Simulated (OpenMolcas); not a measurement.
# CH2S (methanethial) at HF/cc-pVTZ

What is the vertical ionisation energy of CH2S (methanethial) at HF/cc-pVTZ? 

Program for the calculation: OpenMolcas 26.06.

**Experimental background.**

NIST CCCBDB quotes, for the gas: dipole moment 1.65 D.

The results are compared with them further down.

## 1. The system as given

CH2S has 4 atoms, charge 0, and is taken as a singlet. As SMILES, `C=S`. The shape is that of a PBE0-D4/def2-TZVP optimisation.

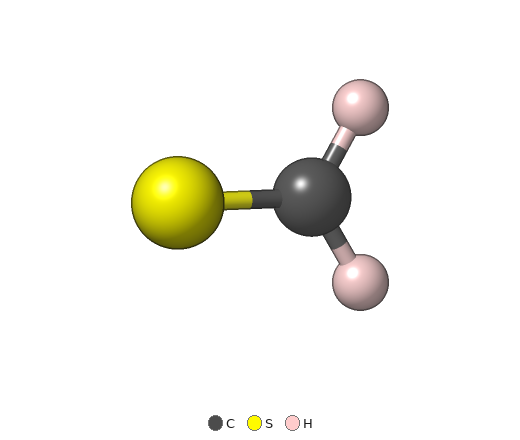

Viewed from a chosen angle; carbon dark grey, sulfur yellow, hydrogen pink.

## 2. The energy at HF/cc-pVTZ

Input file job.input:

```
* CH2S Hartree-Fock

&gateway
  baslib
  $CurrDir
  coord
  4
  angstrom
  C       -0.096100      -0.033540      -0.040190
  S        1.308390       0.456540       0.547110
  H       -0.972060      -0.177290       0.593080
  H       -0.240220      -0.245710      -1.100000
  basis
  cc-pVTZ
  group
  NoSym

&seward

&scf
  prorbitals
  0
```

The basis set cc-pVTZ is read from a file made from the Basis Set Exchange's data (not shown).

Run with:

```
$ export MOLCAS_MEM=1860
$ pymolcas job.input > job.log
```

What it wrote:

```text
--- Start Module: gateway ---
[...]
--- Stop Module: gateway /rc=_RC_ALL_IS_WELL_ ---
--- Start Module: seward ---
[...]
      Basis functions           92
--- Stop Module: seward /rc=_RC_ALL_IS_WELL_ ---
[...]
--- Start Module: scf ---
[...]
       Convergence after  12 Iterations
[...]
::    Total SCF energy                               -436.5567936421
[...]
      Total spin, S                                     0.0000000000
[...]
      Total electronic charge=   24.000000
      Total            charge=   -0.000000
[...]
      Dipole Moment (debye):
      Origin of the operator (angstrom)=    0.8580    0.2994    0.3588
                   X= -1.8480E+00               Y= -6.4481E-01               Z= -7.7274E-01           Total=  2.1043E+00
      Quadrupole Moment (debye*angstrom):
[...]
--- Stop Module: scf /rc=_RC_ALL_IS_WELL_ ---
[...]
```

Wall time 6.9 s (1 thread of Arm Neoverse V1, shared host); peak memory 0.51 GiB.

## 3. The doublet cation, same level

Input file job.inp:

```
>>> EXPORT MOLCAS_PRINT=2

&gateway
  baslib
  $CurrDir
  coord
  4
  angstrom
  C       -0.096100      -0.033540      -0.040190
  S        1.308390       0.456540       0.547110
  H       -0.972060      -0.177290       0.593080
  H       -0.240220      -0.245710      -1.100000
  basis
  cc-pVTZ
  group
  NoSym

&seward

&scf
  uhf
  charge
  1
  spin
  2
  prorbitals
  0
```

The basis set cc-pVTZ is read from a file made from the Basis Set Exchange's data (not shown).

Run with:

```
$ export MOLCAS_MEM=1860
$ pymolcas job.inp > job.log
```

What it wrote:

```text
--- Start Module: gateway ---
[...]
--- Stop Module: gateway /rc=_RC_ALL_IS_WELL_ ---
--- Start Module: seward ---
[...]
      Basis functions           92
--- Stop Module: seward /rc=_RC_ALL_IS_WELL_ ---
[...]
--- Start Module: scf ---
[...]
       Convergence after  20 Iterations
[...]
::    Total SCF energy                               -436.2612796713
[...]
      Total spin, S                                     0.5986610605
[...]
      Total electronic charge=   23.000000
      Total            charge=    1.000000
[...]
      Dipole Moment (debye):
      Origin of the operator (angstrom)=    0.8580    0.2994    0.3588
                   X= -1.8171E+00               Y= -6.3402E-01               Z= -7.5981E-01           Total=  2.0691E+00
      Center of Charge (angstrom)
[...]
--- Stop Module: scf /rc=_RC_ALL_IS_WELL_ ---
[...]
```

Run time: 9.6 s. Hardware: 1 thread of Arm Neoverse V1, shared host; peak memory 0.51 GiB.

## 4. Outcome

At HF/cc-pVTZ:

| quantity | value |
| --- | --- |
| singlet CH2S: total energy | -436.55679 Eh |
| singlet CH2S: dipole moment | 2.10 D |
| singlet CH2S: HOMO energy | -9.53 eV |
| singlet CH2S: LUMO energy | 1.35 eV |
| singlet CH2S: HOMO–LUMO gap | 10.88 eV |
| doublet cation: total energy | -436.26128 Eh |
| doublet cation: HOMO energy (highest over α and β) | -19.46 eV |
| doublet cation: LUMO energy (lowest over α and β) | -6.88 eV |
| doublet cation: ⟨S²⟩ | 0.957 |
| vertical ionisation energy (to the doublet cation) | 8.041 eV |

What this shows: Removing an electron at fixed nuclei costs 8.04 eV (776 kJ/mol). −ε(HOMO) before ionisation, 9.53 eV, is 1.49 eV above this ionisation energy. Mulliken charges (singlet CH2S) run from -0.17 on C1 to +0.16 on H3. At HF/cc-pVTZ: The measured dipole moment is 1.65 D (NIST CCCBDB); the computed value is 0.45 D (28 %) too high. ⟨S²⟩ (doublet cation) is 0.96 where a pure doublet has 0.75: the reference is spin-contaminated.
